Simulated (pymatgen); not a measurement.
# Rh₂Si: X-ray and neutron lines compared

Rh₂Si in the orthorhombic space group Pnma, a = 5.457 Å, b = 3.926 Å and c = 7.376 Å (computed by DFT). Both patterns were computed from this one structure by kinematic theory, for Cu Kα radiation (1.5418 Å) and neutrons of 2.41 Å (nuclear scattering alone). The axis Q = 4π sin θ/λ doesn’t depend on the wavelength, so lines of the same planes stand at the same place.

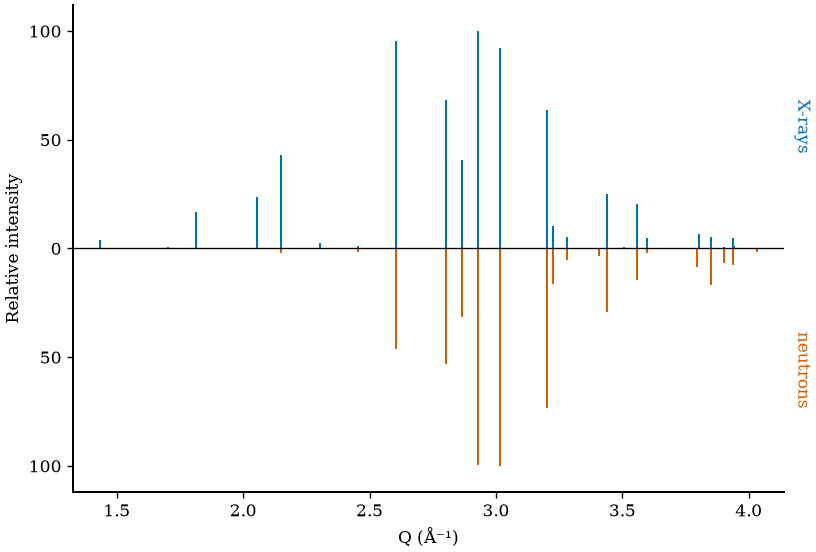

In the range that both cover, (211) (d = 2.144 Å) is the strongest line with X-rays and (013) (d = 2.084 Å) with neutrons. (112) goes from 96 % with X-rays to 46 % with neutrons. X-rays scatter from electrons, so Rh with 45 of them outweighs Si with 14, and the atoms' scattering falls off towards high Q. Neutrons scatter from nuclei, without such a fall-off, and with scattering lengths that have nothing to do with the number of electrons: 5.9 fm for Rh and 4.1 fm for Si. The X-ray pattern was computed with B factors of 1.2 to 1.5 Å², the neutron pattern with the atoms at rest. Both patterns are scaled to their strongest line in the range shown; lines under about 0.5 % are missing. Whether Rh₂Si takes this structure at room conditions isn't tested here.

Measured cost of the runs behind these results (pymatgen, SiRh2), all on 1 thread of Arm Neoverse V2, shared host:

| run | wall time |
| --- | --- |
| X-ray powder pattern | 1.4 s |
| neutron powder pattern | 1.3 s |
